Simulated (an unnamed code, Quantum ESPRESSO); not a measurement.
LiF (Griceite), space group Fm-3m: infrared spectrum.

Level of theory: DFT LDA, scalar-relativistic, plane waves, PseudoDojo norm-conserving pseudopotentials, in the unnamed code. Settings: cutoff 1142.88 eV, 8×8×8 k-mesh, fixed occupations. The program's warnings: cutoff below recommended.

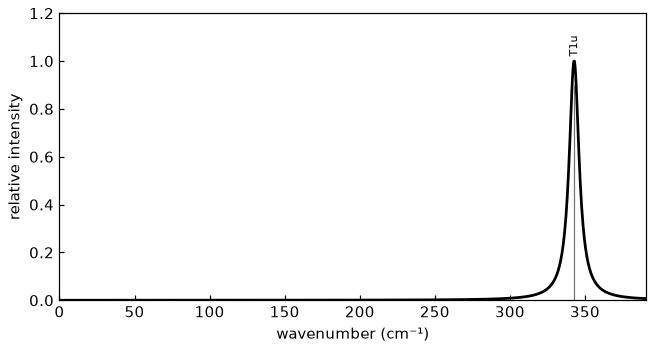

The infrared spectrum, broadened with Lorentzians of width 8 cm⁻¹; bars mark the lines.

What does this show?

2 atoms give 3 optical modes at Γ; symmetry groups them and decides which can show, and 1 distinct line is stronger than 1 % of the strongest. The crystal has an inversion centre, so only odd (u) modes absorb infrared light. The infrared spectrum is led by the line at 343 cm⁻¹ (T1u).

The run (unnamed code, DFPT phonons and Raman tensors, LDA, LiF, 2 atoms, k-mesh 8×8×8, cutoff 1142.9 eV) took 29 s on 2 threads of Intel Xeon Platinum 8375C at 2.90GHz (Ice Lake), shared host.

[Hosts, paths, dates, database ids (printed as entryN), source tags and the programs' standing remarks are cut or masked in the printed files.]

[This study's Quantum ESPRESSO runs used a patched development version (8.0dev).]
